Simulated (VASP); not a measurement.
# Band structure of PbTe

PbTe, cubic, space group Fm3̄m (No. 225); a = 6.462 Å. These bands were computed with r²SCAN in VASP (6 × 6 × 6 k-points). Zero is the top of the valence band.

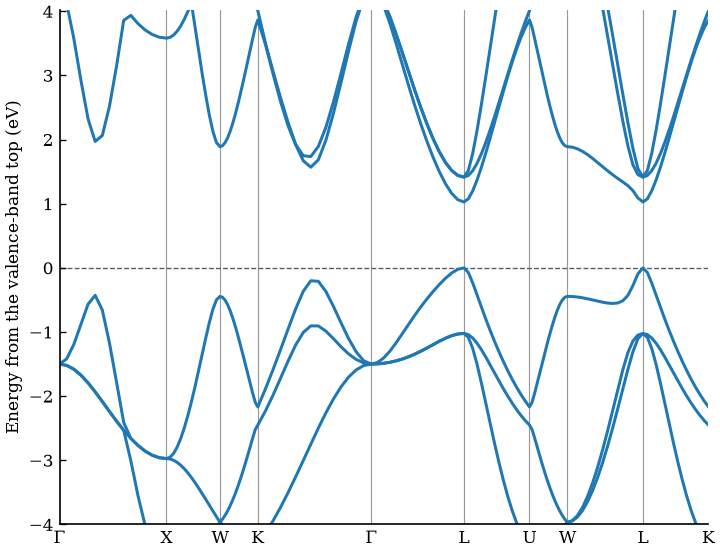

**Where on the path is the highest filled state?** At L.

**Where does the lowest empty state lie?** At L.

**Is the gap on this path direct, and how large is it?** Direct, 1.03 eV.

No spin–orbit coupling is included, which for Pb and Te changes the bands noticeably.

Measured cost: 7.5 min on 2 MPI ranks of AMD EPYC 7R43 (Zen 3), shared host (VASP, SCF and bands, r2SCAN, TePb, 2 atoms, k-mesh 6×6×6, cutoff 400 eV).
